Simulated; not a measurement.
# Counting the atoms in a cell of ZrO₂

ZrO₂, tetragonal, space group P4₂/mnm (No. 136); a = 4.851 Å and c = 3.240 Å. Cell and atoms were relaxed with PBEsol.

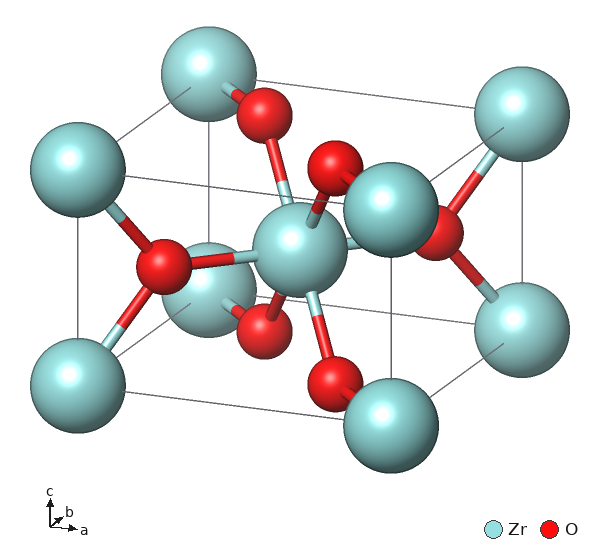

The picture shows more atoms than one cell owns: a corner is shared by eight cells, an edge by four and a face by two. That gives:

```
element        place  drawn  share of each  atoms
     Zr  at a corner      8            1/8      1
     Zr       inside      1              1      1
      O    on a face      4            1/2      2
      O       inside      2              1      2
```

So the cell holds 2 Zr and 4 O, which is two formula units of ZrO₂.

Its volume is 76.26 Å³ and the atoms in it weigh 246.44 u, so the density is 246.44 × 1.6605 / 76.26 = 5.37 g/cm³.

ZrO₂ normally takes another structure (P2₁/c).

Cost of the run (cell relaxation, PBEsol, ZrO2, 6 atoms, k-mesh 4×4×6, cutoff 600 eV): 5.8 s of wall time on 4 threads of Arm Neoverse V1, shared host.
